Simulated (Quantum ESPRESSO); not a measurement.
# Bands of ZnSe along high-symmetry lines

Stilleite (ZnSe), cubic, space group F4̄3m (No. 216); a = 5.668 Å. The bands below were taken from a PBE calculation by Quantum ESPRESSO (a plane-wave cutoff of 1415 eV). Dots are the computed points. Zero is the top of the valence band.

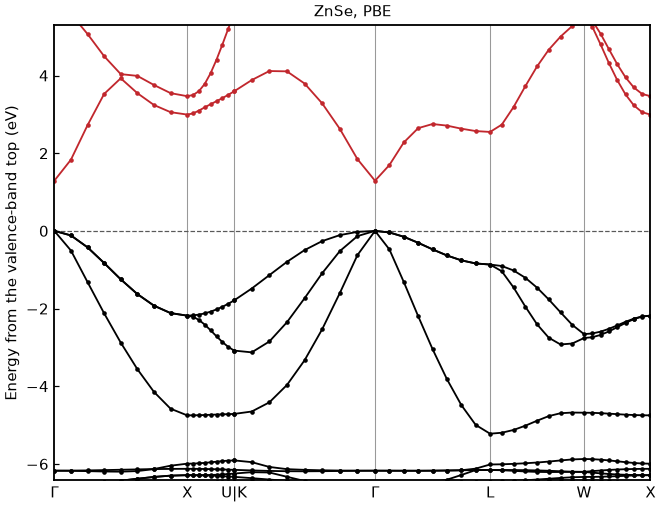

Both band edges lie at Γ on this path. The gap is 1.29 eV and direct on this path, to within 0.01 eV. The uppermost set of filled bands, three in number, spans 5.2 eV on these lines. PBE as a rule gives too small a gap, so the measured one is probably larger. Spin–orbit coupling isn't included.

| point | highest filled (eV) | lowest empty (eV) | difference (eV) |
| --- | --- | --- | --- |
| Γ | 0.00 | 1.29 | 1.29 |
| X | −2.18 | 2.99 | 5.18 |
| U | −1.79 | 3.59 | 5.38 |
| K | −1.79 | 3.59 | 5.38 |
| L | −0.87 | 2.55 | 3.41 |
| W | −2.66 | 5.49 | 8.15 |

Some of these levels lie outside the frame of the plot.

Measured cost of this study's runs, whether or not they are used above (Quantum ESPRESSO's pw.x, PBE, ZnSe, 2 atoms, cutoff 104 Ry), all on 4 MPI ranks of Arm Neoverse V2, shared host:

| run | k-mesh | wall time |
| --- | --- | --- |
| SCF | 6×6×6 | 11 s |
| bands at fixed density | – | 6.9 s |

Each time is that of one step. Some steps read the files of earlier runs, which need not all be listed here.

[This study's Quantum ESPRESSO runs used version 7.5.]
